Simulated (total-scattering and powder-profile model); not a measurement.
# Ga₄BiAs₃: how vibrations blur the distances

Ga₄BiAs₃ in the orthorhombic space group Amm2, a = 4.191 Å, b = 8.408 Å and c = 11.845 Å (computed by DFT). G(r) was computed for neutrons from the same positions with three strengths of thermal motion, and cut at Q = 40 Å⁻¹.

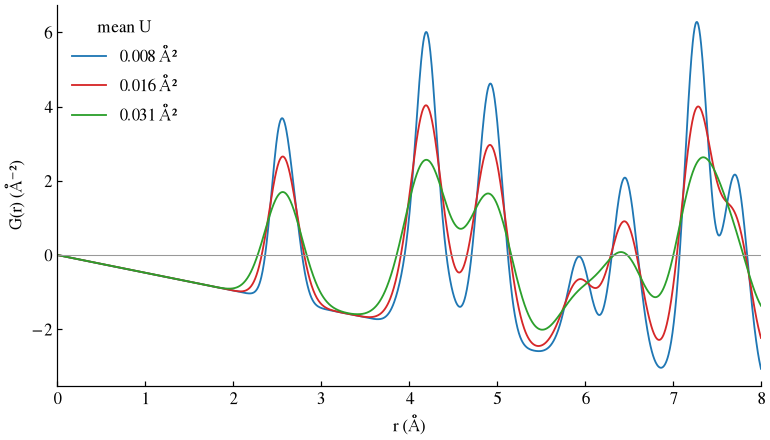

The highest peak shown, at 7.27 Å, sinks from 6.3 to 2.6 Å⁻² as the mean square displacement of the atoms (along one direction) goes from 0.008 to 0.031 Å². A pair's distance spreads by the displacements of both atoms, so its peak has the variance Uᵢ + Uⱼ; the number of pairs, and with it the area, stays. The model lets near neighbours move partly together, which keeps the first peaks sharper than the far ones. The run says nothing on whether this crystal structure is the stable one.
